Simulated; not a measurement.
# ε₂ of Ag₂S: PBEsol, LDA and r²SCAN compared

Ag₂S alpha (Ag₂S) in the monoclinic space group P2₁/c; a = 4.231 Å, b = 6.930 Å, c = 8.290 Å and β = 110.7°. The same cell was run with PBEsol, LDA and r²SCAN on 6 × 4 × 4 k-points with the bands interpolated in between, from independent transitions between the bands. The plot shows ε₂ for a field along z.

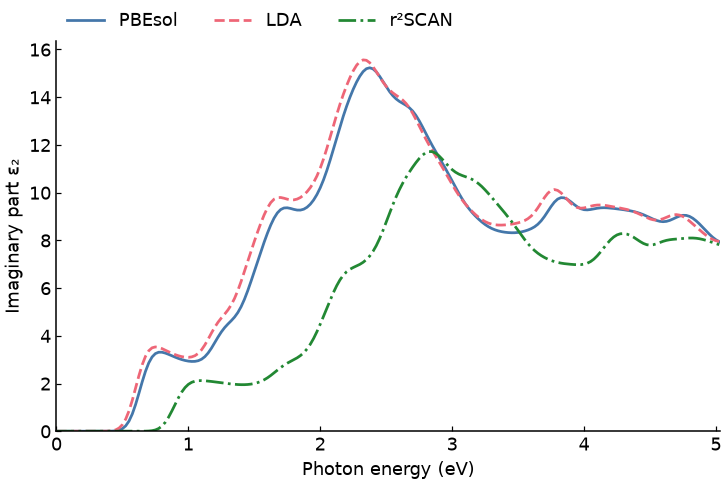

| functional | smallest vertical gap (eV) | ε∞, field along z | one peak of ε₂ (eV) |
| --- | --- | --- | --- |
| PBEsol | 0.63 | 14.44 | 2.4 |
| LDA | 0.60 | 15.02 | 2.3 |
| r²SCAN | 0.87 | 10.71 | 2.8 |

r²SCAN opens the widest vertical gap, 0.87 eV, 0.27 eV more than LDA, and has the lowest ε∞. Local fields are left out. All of these functionals as a rule give too small a gap.

Unless a measurement is named, the values are calculated.

Wall times of the underlying runs (SCF, optical response and bands, Ag2S, 12 atoms, k-mesh 5×3×3, dense mesh 6×4×4), all on 4 threads of Arm Neoverse V2, shared host:

| level | cutoff | wall time |
| --- | --- | --- |
| PBEsol | 420 eV | 8.2 min |
| LDA | 420 eV | 8.4 min |
| r2SCAN | 500 eV | 11 min |
